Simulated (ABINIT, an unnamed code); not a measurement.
# CaF2 (Fluorite): zone-centre phonons, part 2 of 2

Wanted: the vibrations of CaF2 (Fluorite) at Γ, by two programs.

ABINIT 10.8.3; DFT LDA, scalar-relativistic, plane waves, PseudoDojo norm-conserving pseudopotentials.

So far. Step 3 (Ground state): The cell stands at -3.3 GPa: the relaxation ran with a smoothed and higher cutoff and on another k mesh. A stress of this size shows a cutoff too low for these files. Step 5 (Linear response at Γ): The acoustic modes at Γ come out as far as 3.0 cm⁻¹ from zero, where they should vanish, a small numerical error; the Born charges miss their sum rule by 0.0023 e, which is good. The relaxed cell has a = 5.321 Å (conventional setting).

## (6) Modes with the sum rule

anaddb reads the merged derivatives, imposes the acoustic sum rule and charge neutrality, and adds the LO-TO term along chosen directions.

File anaddb.abi:

```
ddb_filepath "gamma_DDB"
output_file "anaddb.abo"
outdata_prefix "anaddb"
asr 1
chneut 1
enunit 2
eivec 1
nph1l 1
qph1l 0.0 0.0 0.0 1.0
dieflag 1
nph2l 3
qph2l 
    1.0 0.0 0.0 0.0
    0.0 0.0 1.0 0.0
    1.0 1.0 1.0 0.0
```

File mrgddb.in:

```
gamma_DDB
merged
2
dfpt_gammao_DS2_DDB
gso_DDB
```

The run is started by

```console
> mrgddb < mrgddb.in > mrgddb.log
> OMP_NUM_THREADS=1 anaddb anaddb.abi > anaddb.log
```

anaddb.abo, the main output file:

```text
[banners, grids, parts of the stress and lines that vanish by symmetry left out]
-outvars_anaddb: echo values of input variables ----------------------

 Flags :
[...]
Dielectric Tensor and Effective Charges
[...]
Effective charge tensors after
[...]
Phonon wavevector (reduced coordinates) :  0.00000  0.00000  0.00000
 Phonon energies in Hartree :
[...]
Phonon energies in meV     :
-  0.000000E+00  0.000000E+00  0.000000E+00  3.455482E+01  3.455482E+01
-  3.455482E+01  4.240010E+01  4.240010E+01  4.240010E+01
 Phonon frequencies in cm-1    :
-  0.000000E+00  0.000000E+00  0.000000E+00  2.787034E+02  2.787034E+02
-  2.787034E+02  3.419799E+02  3.419799E+02  3.419799E+02
 Phonon frequencies in Thz     :
-  0.000000E+00  0.000000E+00  0.000000E+00  8.355319E+00  8.355319E+00
-  8.355319E+00  1.025230E+01  1.025230E+01  1.025230E+01
 Phonon energies in Kelvin  :
-  0.000000E+00  0.000000E+00  0.000000E+00  4.009921E+02  4.009921E+02
-  4.009921E+02  4.920328E+02  4.920328E+02  4.920328E+02
[...]
-  1  0.00000000E+00  0.00000000E+00 -2.65072378E-03
-     0.00000000E+00  0.00000000E+00  0.00000000E+00
-  2  0.00000000E+00  0.00000000E+00 -2.65072399E-03
-     0.00000000E+00  0.00000000E+00  0.00000000E+00
-  3  0.00000000E+00  0.00000000E+00 -2.65072399E-03
-     0.00000000E+00  0.00000000E+00  0.00000000E+00
[...]
-  1  0.00000000E+00 -2.65072378E-03  0.00000000E+00
-     0.00000000E+00  0.00000000E+00  0.00000000E+00
-  2  0.00000000E+00 -2.65072399E-03  0.00000000E+00
-     0.00000000E+00  0.00000000E+00  0.00000000E+00
-  3  0.00000000E+00 -2.65072399E-03  0.00000000E+00
-     0.00000000E+00  0.00000000E+00  0.00000000E+00
[...]
-  1  2.65072378E-03  0.00000000E+00  0.00000000E+00
-     0.00000000E+00  0.00000000E+00  0.00000000E+00
-  2  2.65072399E-03  0.00000000E+00  0.00000000E+00
-     0.00000000E+00  0.00000000E+00  0.00000000E+00
-  3  2.65072399E-03  0.00000000E+00  0.00000000E+00
-     0.00000000E+00  0.00000000E+00  0.00000000E+00
[...]
-  1  0.00000000E+00  0.00000000E+00  2.58098236E-03
-     0.00000000E+00  0.00000000E+00  0.00000000E+00
[...]
-     0.00000000E+00  0.00000000E+00  0.00000000E+00
[...]
-     0.00000000E+00  0.00000000E+00  0.00000000E+00
[...]
-     0.00000000E+00  0.00000000E+00  0.00000000E+00
[...]
-     0.00000000E+00  0.00000000E+00  0.00000000E+00
[...]
-     1         -0.000000     0.000000     0.000000     0.000000
-     2         -0.000000     0.000000    -0.000000     0.000000
-     3         -0.000000    -0.000000    -0.000000     0.000000
-     4          0.000026     0.000037     2.724446     2.724446
-     5          0.000113     2.724446    -0.000037     2.724446
-     6          2.724446    -0.000113    -0.000026     2.724446
-     7         -0.000000    -0.000000     0.000000     0.000000
-     8         -0.000000     0.000000     0.000000     0.000000
-     9         -0.000000    -0.000000    -0.000000     0.000000
[...]
-   1     Real    0.0000E+00  0.0000E+00  0.0000E+00  0.0000E+00  0.0000E+00  0.0000E+00  0.0000E+00
[...]
-   2     Real    0.0000E+00  0.0000E+00  0.0000E+00  0.0000E+00  0.0000E+00  0.0000E+00  0.0000E+00
[...]
-   3     Real    0.0000E+00  0.0000E+00  0.0000E+00  0.0000E+00  0.0000E+00  0.0000E+00  0.0000E+00
[...]
-   4     Real    1.4020E-14  2.8814E-14  1.5947E-04  2.0099E-14  1.4952E-09  2.1436E-09  1.5947E-04
[...]
-   5     Real    2.7559E-13  1.5947E-04  2.8816E-14  6.6293E-09 -8.9115E-14 -2.1436E-09  1.5947E-04
[...]
-   6     Real    1.5947E-04  2.7559E-13  1.4019E-14 -6.6293E-09 -1.4952E-09  6.2156E-14  1.5947E-04
[...]
-   7     Real    0.0000E+00  0.0000E+00  0.0000E+00  0.0000E+00  0.0000E+00  0.0000E+00  0.0000E+00
[...]
-   8     Real    0.0000E+00  0.0000E+00  0.0000E+00  0.0000E+00  0.0000E+00  0.0000E+00  0.0000E+00
[...]
-   9     Real    0.0000E+00  0.0000E+00  0.0000E+00  0.0000E+00  0.0000E+00  0.0000E+00  0.0000E+00
[...]
Phonon at Gamma, with non-analyticity in the
[...]
Phonon energies in Hartree :
[...]
Phonon energies in meV     :
-  0.000000E+00  0.000000E+00  0.000000E+00  3.455482E+01  3.455482E+01
[...]
Phonon frequencies in cm-1    :
[...]
Phonon frequencies in Thz     :
[...]
Phonon energies in Kelvin  :
[...]
Phonon at Gamma, with non-analyticity in the
[...]
Phonon energies in Hartree :
[...]
Phonon energies in meV     :
-  0.000000E+00  0.000000E+00  0.000000E+00  3.455482E+01  3.455482E+01
[...]
Phonon frequencies in cm-1    :
-  0.000000E+00  0.000000E+00  0.000000E+00  2.787034E+02  2.787034E+02
[...]
Phonon frequencies in Thz     :
-  0.000000E+00  0.000000E+00  0.000000E+00  8.355319E+00  8.355319E+00
[...]
Phonon energies in Kelvin  :
-  0.000000E+00  0.000000E+00  0.000000E+00  4.009921E+02  4.009921E+02
[...]
-     0.00000000E+00  0.00000000E+00  0.00000000E+00
[...]
-     0.00000000E+00  0.00000000E+00  0.00000000E+00
[...]
Phonon at Gamma, with non-analyticity in the
[...]
Phonon energies in Hartree :
[...]
Phonon energies in meV     :
-  0.000000E+00  0.000000E+00  0.000000E+00  3.455482E+01  3.455482E+01
-  4.240010E+01  4.240010E+01  4.240010E+01  6.052613E+01
 Phonon frequencies in cm-1    :
-  0.000000E+00  0.000000E+00  0.000000E+00  2.787034E+02  2.787034E+02
-  3.419799E+02  3.419799E+02  3.419799E+02  4.881761E+02
 Phonon frequencies in Thz     :
-  0.000000E+00  0.000000E+00  0.000000E+00  8.355319E+00  8.355319E+00
-  1.025230E+01  1.025230E+01  1.025230E+01  1.463515E+01
 Phonon energies in Kelvin  :
-  0.000000E+00  0.000000E+00  0.000000E+00  4.009921E+02  4.009921E+02
-  4.920328E+02  4.920328E+02  4.920328E+02  7.023766E+02
[...]
-  1  0.00000000E+00  0.00000000E+00 -2.65072380E-03
-     0.00000000E+00  0.00000000E+00  0.00000000E+00
-  2  0.00000000E+00  0.00000000E+00 -2.65072396E-03
-     0.00000000E+00  0.00000000E+00  0.00000000E+00
[...]
-     0.00000000E+00  0.00000000E+00  0.00000000E+00
[...]
-     0.00000000E+00  0.00000000E+00  0.00000000E+00
[...]
-  2  3.79967453E-03 -4.45517919E-07  0.00000000E+00
-     0.00000000E+00  0.00000000E+00  0.00000000E+00
-  3 -3.79967453E-03  4.45517919E-07  0.00000000E+00
-     0.00000000E+00  0.00000000E+00  0.00000000E+00
[...]
Direction                     Dielectric constant
[...]
0.00000   0.00000   1.00000      7.25485050
   1.00000   1.00000   1.00000      7.25485050
-
```

This step gave:

```
miss of the charge sum rule                      : 0.00228 e
highest optical zone-centre mode (no LO-TO term) : 342.0 cm⁻¹
mean static dielectric constant                  : 7.255
highest mode moved by the LO-TO term             : 488.2 cm⁻¹
```

No LO-TO term; unit eigenvectors of the mass-weighted matrix, from anaddb's displacements. Modes at Γ, with each element's share of the kinetic energy:

```csv
mode,frequency (cm⁻¹),symmetry,Ca %,F %
1,0.0,acoustic,51,49
2,0.0,acoustic,51,49
3,0.0,acoustic,51,49
4,278.7,T1u,49,51
5,278.7,T1u,49,51
6,278.7,T1u,49,51
7,342.0,T2g,0,100
8,342.0,T2g,0,100
9,342.0,T2g,0,100
```

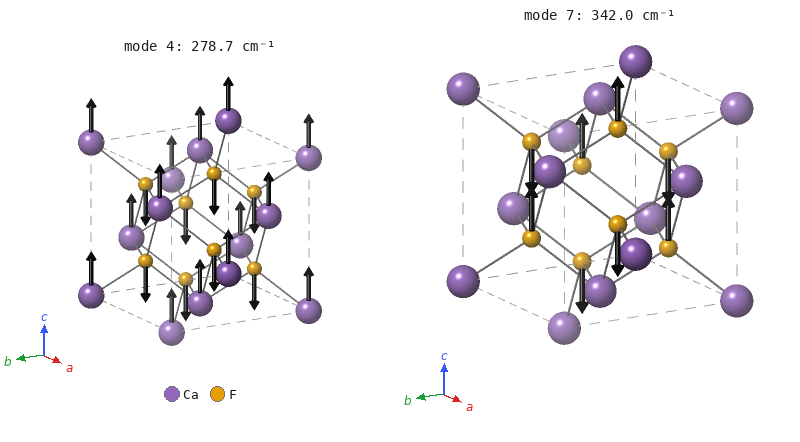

Displacement patterns of modes 4 and 7 at Γ; arrows are exaggerated. Some periodic images of atoms are drawn too.

Trace of the oscillator strength, degenerate modes summed. Lines of the infrared spectrum (strongest = 100):

```csv
position (cm⁻¹),lines merged,"IR intensity, relative"
279,3,100
342,3,0.0
```

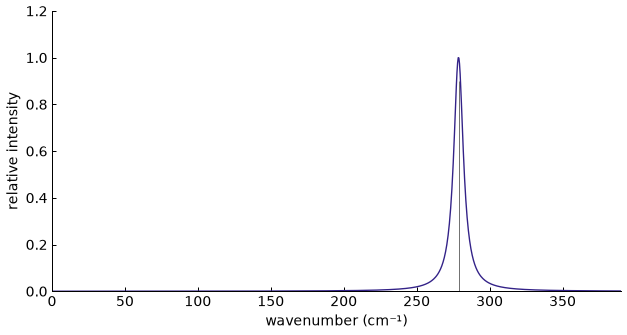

The infrared spectrum, broadened with Lorentzians of width 8 cm⁻¹; bars mark the lines.

Static dielectric tensor (ions relaxed, fixed cell):

```
7.25 0.00 0.00
0.00 7.25 0.00
0.00 0.00 7.25
```

The rule moves no optical mode by more than 0.1 cm⁻¹.

## (7) Cross-check with the unnamed code

The same cell, potentials and cutoff go through another code, on another k mesh. Its k mesh is centred on Γ.

This step: DFT LDA, scalar-relativistic, plane waves, PseudoDojo norm-conserving pseudopotentials (unnamed code).

File input.yaml:

```yaml
crystal:
  lattice:
    - [0.0, 2.6603283326, 2.6603283326]
    - [2.6603283326, 0.0, 2.6603283326]
    - [2.6603283326, 2.6603283326, 0.0]
  atoms:
    - { symbol: Ca, position: [0.0, 0.0, 0.0] }
    - { symbol: F, position: [0.25, 0.25, 0.25] }
    - { symbol: F, position: [0.75, 0.75, 0.75] }
kpoints:
  mp_grid: { grid: [8, 8, 8] }
hamiltonian:
  xc: lda
  pseudopotentials: { kind: nc, accuracy: standard }
scf:
  occupations: { method: fixed }
output:
  eigenvalues: true
basis:
  ecutwfc: 925.187
phonons:
  method: dfpt
  dielectric: true
  rigid_motions: translations
```

The run is started by

```console
> dft run input.yaml --threads 4 --pin off --max-ram 8192MiB --backend cpu --events-out ev --progress --plain --runs-dir out
```

Log:

```text
Warning: basis.ecutwfc = 925.187 eV is below the records' recommended 1142.878222 eV, and the density's cutoff is lower with it unless basis.ecutrho_ratio is high enough to keep the records' density cutoff: compare with a run at a higher cutoff
Engine: dft, aarch64-unknown-linux-gnu
Pseudopotentials: kind: nc
Pseudopotential: Ca, nc, valence charge 10, recommended cutoff 979.609905 eV (normal), Ca.nc.paw (PseudoDojo's, or run here from an input of PseudoDojo's; its table is named by hamiltonian.pseudopotentials.accuracy)
Pseudopotential: F, nc, valence charge 7, recommended cutoff 1142.878222 eV (normal), F.nc.paw (PseudoDojo's, or run here from an input of PseudoDojo's; its table is named by hamiltonian.pseudopotentials.accuracy)
Functional definition: SPW92
  exchange = slater_x
  correlation = pw_c
Crystal: 3 atoms, lattice volume = 37.656 Å³
Basis set: ecut = 925.187 eV, 2421 PW (Γ), exchange–correlation on 80×80×80 points (8 copies of the dense FFT grid, shifted against one another)
Bands: 16, of which v1, the nominal top of the filled ones, is band 12 counted from 1 (11 counted from 0)
Symmetry: 48 space group operations
k-points: 95 of 512 (irreducible under 4 space group operations, time reversal used)
Non-local potential: Ca, projectors of the file, l = 0: 2, l = 1: 2, l = 2: 2
Non-local potential: F, projectors of the file, l = 0: 2, l = 1: 2, l = 2: 1
Initial density: superposition of atomic densities (chi_scale 0.1, normalization cell, long waves kept (reshape's long-wave potential 0.00 eV rms))
Initial wavefunctions: pseudopotential atomic-orbital guess
Functional: x = slater, c = lda
SCF iter   1: F=—  HF=-2400.719949 eV  |F-HF|=—  |Δ(HF+E_count)|=         —  Δρ=1.69e-1  dr2=1.03e1  ethr=3.10e-3  ⟨swp⟩=6.7  Hψ=9059  notcnv=0  defer=131
preconditioner: auto → none  [insulator: Δε(μ)=4.552 eV  Ē_g=16.059 eV  n_scr=14 (ndim 8)  ℏωp=28.4 eV  f_vac=0.000  ε∞_Penn≈4.1]
SCF iter   2: F=—  HF=-2398.137550 eV  |F-HF|=—  |Δ(HF+E_count)|=    2.58e0  Δρ=1.03e-1  dr2=2.54e0  ethr=3.10e-3  ⟨swp⟩=4.1  Hψ=4504  notcnv=0  defer=65
SCF iter   3: F=—  HF=-2397.356349 eV  |F-HF|=—  |Δ(HF+E_count)|=   7.81e-1  Δρ=1.41e-2  dr2=6.99e-2  ethr=3.10e-3  ⟨swp⟩=3.0  Hψ=3249  notcnv=0  defer=144
SCF iter   4: F=—  HF=-2397.342122 eV  |F-HF|=—  |Δ(HF+E_count)|=   1.42e-2  Δρ=6.02e-3  dr2=8.88e-3  ethr=2.91e-4  ⟨swp⟩=3.6  Hψ=3176  notcnv=0  defer=182
SCF iter   5: F=—  HF=-2397.340107 eV  |F-HF|=—  |Δ(HF+E_count)|=   2.01e-3  Δρ=1.09e-3  dr2=3.67e-4  ethr=3.70e-5  ⟨swp⟩=3.6  Hψ=3231  notcnv=0  defer=183
SCF iter   6: F=—  HF=-2397.339978 eV  |F-HF|=—  |Δ(HF+E_count)|=   1.29e-4  Δρ=2.09e-4  dr2=1.76e-5  ethr=1.53e-6  ⟨swp⟩=2.6  Hψ=2606  notcnv=0  defer=183
SCF iter   7: F=—  HF=-2397.339970 eV  |F-HF|=—  |Δ(HF+E_count)|=   7.75e-6  Δρ=5.90e-5  dr2=9.07e-7  ethr=7.34e-8  ⟨swp⟩=2.9  Hψ=2867  notcnv=0  defer=158
SCF iter   8: F=—  HF=-2397.339970 eV  |F-HF|=—  |Δ(HF+E_count)|=   2.36e-7  Δρ=2.91e-6  dr2=5.72e-10  ethr=3.78e-9  ⟨swp⟩=2.9  Hψ=2786  notcnv=0  defer=50
SCF iter   9: F=—  HF=-2397.339970 eV  |F-HF|=—  |Δ(HF+E_count)|=  8.49e-10  Δρ=6.49e-7  dr2=1.65e-10  ethr=1.00e-12  ⟨swp⟩=10.7  Hψ=12348  notcnv=0
SCF iter  10: F=-2397.339970 eV  HF=-2397.339970 eV  |F-HF|=4.55e-13  |Δ(HF+E_count)|=  8.46e-11  Δρ=6.50e-8  dr2=1.32e-12  ethr=1.00e-12  ⟨swp⟩=6.9  Hψ=7788  notcnv=0
SCF 1 converged in 10 iterations: F = -2397.339970 eV  dr2 = 1.32e-12
DFPT response loops at Γ: preconditioner auto → none (the input reference at scf.mixing.eps_inf says where Resta's filter doesn't serve); β = 0.50; Broyden in place of MSR1
SCF converged after 10 iterations
Free energy (F): -2397.339970 eV
Harris-Foulkes:  -2397.339970 eV  (|F-HF|=4.55e-13)
Internal energy: -2397.339970 eV  (E = F + TS)
E sigma→0 (E₀):  -2397.339970 eV
Fermi energy:    3.762805 eV
--- Per-component energies (eV) ---
  E_band       = -170.740816
  E_kinetic    = 1244.420608
  E_local      = -1988.889992  (includes V_loc(G=0)·N_el)
  E_nonlocal   = -62.406119
  E_hartree    = 581.642960
  E_xc         = -495.326020
  E_vxc        = -527.151260  (∫ρ·V_xc dr)
  E_ewald      = -1676.781406
  E_smearing   = -0.000000  (= −TS)
  E_closure    = -0.000000  (closes the sum)
  Σ components = -2397.339970   (vs F -2397.339970, Δ=0.00e0)
--- Band table (eV; the first three rows and the last of 95) ---
  k-point 0: bands = [... 8 lower, 1.3502, 3.4932, 3.4932, 3.4932, 11.1909, 13.1214, 13.1214, 15.6048]
  k-point 1: bands = [... 8 lower, 1.5099, 3.2892, 3.4120, 3.4120, 11.6085, 13.1631, 13.1631, 15.4340]
  k-point 2: bands = [... 8 lower, 1.8814, 2.8639, 3.2089, 3.2089, 12.5283, 13.2600, 13.2600, 15.1526]
  k-point 94: bands = [... 8 lower, 2.6240, 2.6240, 3.4396, 3.6605, 12.2336, 13.8196, 14.1254, 14.1254]
--- Phonons (Γ-DFPT): 2 representative perturbations + reference, on 95 of 512 k-points (Σ response iterations 7) ---
  k mesh reduced under 4 symmetry operations, with k and −k counted as one. Each operation leaves every solved perturbation unchanged. A smaller set is not considered because the run solves the response to a homogeneous field
  ASR residual: 4.091e-5 → 0.000e0 eV/Å²; symmetrization residual: 2.968e-7 eV/Å²
  ASR residual per site (eV/Å²): 4.09e-5 2.96e-5 2.96e-5
  Γ frequencies (cm⁻¹): 0.00 0.00 0.00 278.72 278.72 278.72 341.83 341.83 341.83
  ε∞ (high-frequency dielectric tensor):
        2.364509     0.000000    -0.000000
        0.000000     2.364509     0.000000
       -0.000000    -0.000000     2.364509
  ε⁰ (static dielectric tensor: ions relaxed, cell fixed):
        7.257501    -0.000000     0.000000
       -0.000000     7.257501     0.000000
        0.000000     0.000000     7.257501
  ε⁰ − ε∞ (ionic part):
        4.892993    -0.000000     0.000000
       -0.000000     4.892993     0.000000
        0.000000     0.000000     4.892993
  softest optical mode at Γ: 278.72 cm⁻¹; the repairs (sum rule, projections) moved no ω² at Γ by more than (0.68 cm⁻¹)²
  Born effective charges Z* (e; rows j = field, columns β = displacement):
    site 0:
         2.38194    0.00000   -0.00000
         0.00000    2.38194   -0.00000
         0.00000    0.00000    2.38194
    site 1:
        -1.19097   -0.00000    0.00000
         0.00000   -1.19097    0.00000
         0.00000   -0.00000   -1.19097
    site 2:
        -1.19097   -0.00000    0.00000
         0.00000   -1.19097    0.00000
         0.00000   -0.00000   -1.19097
  Z* charge neutrality: 1.224e-5 e pre-enforcement
  k-mesh period / interband length: 30.1 Å / 0.87 Å = 34.70 at k = (0.0000, 0.0000, 0.0000), direct gap 7.698 eV — 14 or more, which is no proof of convergence
  optical modes at Γ without the LO–TO term, one row a degenerate level:
      ω (cm⁻¹)  modes    IR ((D/Å)²/amu)
        278.72      3            20.1327
        341.83      3             0.0000
  optical modes at Γ + LO–TO along q̂ = [1.0000, 0.0000, 0.0000]:
      ω (cm⁻¹)  modes    IR ((D/Å)²/amu)
        278.72      2            13.4218
        341.83      3             0.0000
        488.30      1             6.7109
  optical modes at Γ + LO–TO along q̂ = [0.0000, 1.0000, 0.0000]:
      ω (cm⁻¹)  modes    IR ((D/Å)²/amu)
        278.72      2            13.4218
        341.83      3             0.0000
        488.30      1             6.7109
  optical modes at Γ + LO–TO along q̂ = [0.0000, 0.0000, 1.0000]:
      ω (cm⁻¹)  modes    IR ((D/Å)²/amu)
        278.72      2            13.4218
        341.83      3             0.0000
        488.30      1             6.7109
```

Elapsed: 22 s, on 4 threads; peak memory 0.8 GiB.

Read from the output:

```
sum-rule residual before enforcement             : 4.09e-5 eV/Å²
miss of the charge sum rule                      : 1.22e-5 e
highest optical zone-centre mode (no LO-TO term) : 341.8 cm⁻¹
mean static dielectric constant                  : 7.258
highest mode moved by the LO-TO term             : 488.3 cm⁻¹
```

Transverse modes. Infrared lines, with heights relative to the strongest:

| position (cm⁻¹) | label | IR intensity ((D/Å)²/amu), degenerate modes summed, relative |
| --- | --- | --- |
| 279 | T1u | 100 |
| 342 | T2g | 0.0 |

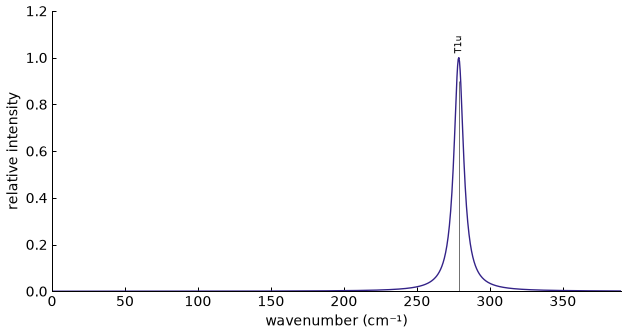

The infrared spectrum, broadened with Lorentzians of width 8 cm⁻¹; bars mark the lines.

## (8) Side by side: ABINIT PseudoDojo and the unnamed code, PseudoDojo

Numbers from this step:

```
root-mean-square difference : 0.11 cm⁻¹
largest difference          : 0.15 cm⁻¹
```

Frequencies side by side, by row:

```
q (reciprocal lattice)  mode  ABINIT PseudoDojo (cm⁻¹)  unnamed, PseudoDojo (cm⁻¹)
                 0 0 0     1                         0                          0
                 0 0 0     2                         0                          0
                 0 0 0     3                         0                          0
                 0 0 0     4                     278.7                      278.7
                 0 0 0     5                     278.7                      278.7
                 0 0 0     6                     278.7                      278.7
                 0 0 0     7                       342                      341.8
                 0 0 0     8                       342                      341.8
                 0 0 0     9                       342                      341.8
```

The two runs side by side. Further quantities:

| quantity | ABINIT PseudoDojo | unnamed code, PseudoDojo |
| --- | --- | --- |
| mean ε∞ | 2.365 | 2.365 |
| largest Born charge in size (e; the first before, the second after the charge sum rule) | 2.382 | 2.382 |
| summed IR intensity ((D/Å)²/amu) | 20.12 | 20.13 |

At the zone centre the largest difference (acoustic modes at Γ apart) is 0.04 % of the highest mode.

## (9) What came out

| Item | Value |
| --- | --- |
| space group after relaxation | Fm-3m |
| volume per atom | 12.6 Å³ |
| highest optical zone-centre mode (no LO-TO term) | 342.0 cm⁻¹ |
| lowest optical zone-centre mode | 278.7 cm⁻¹ |
| highest mode moved by the LO-TO term | 488.2 cm⁻¹ |
| mean high-frequency dielectric constant | 2.36 |
| largest Born charge in size (third of the trace) | 2.38 e |
| mean static dielectric constant | 7.25 |
| imaginary optical modes at the zone centre (no q mesh in this session) | none |
| largest difference from the unnamed code, PseudoDojo | 0.15 cm⁻¹ |

At the LDA level the optical modes of CaF2 (Fluorite) at the zone centre (no LO-TO term) run from 279 to 342 cm⁻¹. The base run prints -3.3 GPa, mostly the error of a finite basis; the relaxation, with a smoothed and higher cutoff, had brought the cell to rest. An error of this size shows a cutoff that is short for these files. Along the directions run, the highest mode that the macroscopic field moves lies at 488 cm⁻¹. Lattice motion raises the mean dielectric constant from 2.365 to 7.255. The Born charge of Ca is 2.382 e against a formal charge of +2, somewhat above it. ABINIT PseudoDojo and the unnamed code, PseudoDojo agree to 0.15 cm⁻¹ (0.04 % of the highest mode compared) on all solved modes but the acoustic ones at Γ, without the LO-TO term. These are harmonic frequencies at zero temperature: anharmonic shifts and linewidths and thermal expansion are left out. The unnamed code warns that the cutoff lies 19 % under the one recommended for these files; agreement at one cutoff is not convergence.

Computed beside measured:

| quantity | measured | LDA PseudoDojo norm-conserving, ABINIT | LDA PseudoDojo norm-conserving |
| --- | --- | --- | --- |
| static dielectric constant (mean of the tensor) | 6.505 | 7.25 (+11.5 %) | 7.26 (+11.6 %) |

Measured values from arxiv:1209.0110 (2012).

Verdict: The static dielectric constant is off by +11.5 % at LDA PseudoDojo norm-conserving, ABINIT: fair agreement. The grades are ours: good and fair within 10 and 25 % for the static dielectric constant. Zero-point motion and thermal expansion (measured at up to 81 K) are not in the computed static dielectric constant.

[Host names and launcher messages were left out of these logs when they were recorded.]

[Logs are printed without paths, hosts, clocks, repeated set-up lines and the standing remarks that a program may print on its own settings, such as how far it seeks lower states.]

[Hosts, paths, dates, database ids (printed as entryN), source tags and the programs' standing remarks are cut or masked in the printed files.]
